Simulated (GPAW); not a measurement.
# X-ray absorption near the As K edge of AsP: what the core hole does

AsP (space group R3m, No. 160), a = 3.685 Å and c = 9.979 Å. Nearest to the absorbing atom are six P at 2.45 to 3.00 Å. GPAW gave the spectrum, with LDA and dipole transitions into the empty bands. Each line is drawn as a Gaussian of 2.14 eV full width that widens to 3.5 eV at 25 eV.

Both curves are for the same site and scaled to the same mean over the first 20 eV, so a change of the whole doesn't show. Each counts energy from its own Fermi level.

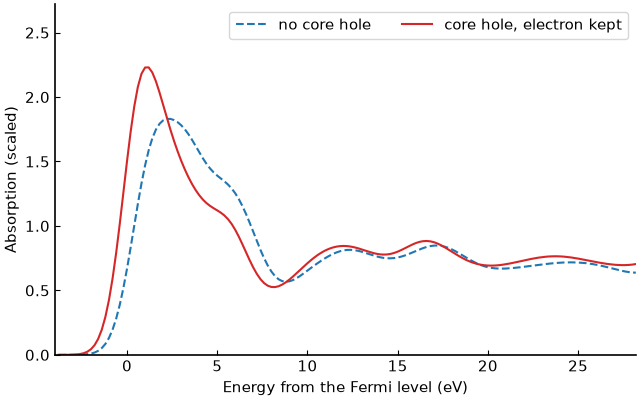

Point by point the curves differ by up to 41 % of the greatest height. A strong maximum moves from 2.3 to 1.1 eV. With holes 6.5 Å apart the shape may not be converged with the size of the cell. Whether AsP takes this structure at room conditions isn't tested here.

Values given without a source come from calculations.

What the underlying runs cost (GPAW, LDA, AsP, cutoff 430 eV), all on 4 MPI ranks of Arm Neoverse V1, shared host:

| run | atoms | k-mesh | spectrum's k-mesh | empty bands | core hole | wall time |
| --- | --- | --- | --- | --- | --- | --- |
| SCF | 2 | 8×8×8 | – | – | – | 6.3 s |
| core-level spectrum | 2 | 11×11×11 | 8×8×8 | 27 | – | 56 s |
| core-level spectrum | 14 | 4×4×4 | 4×4×4 | 165 | XCH | 6 min |
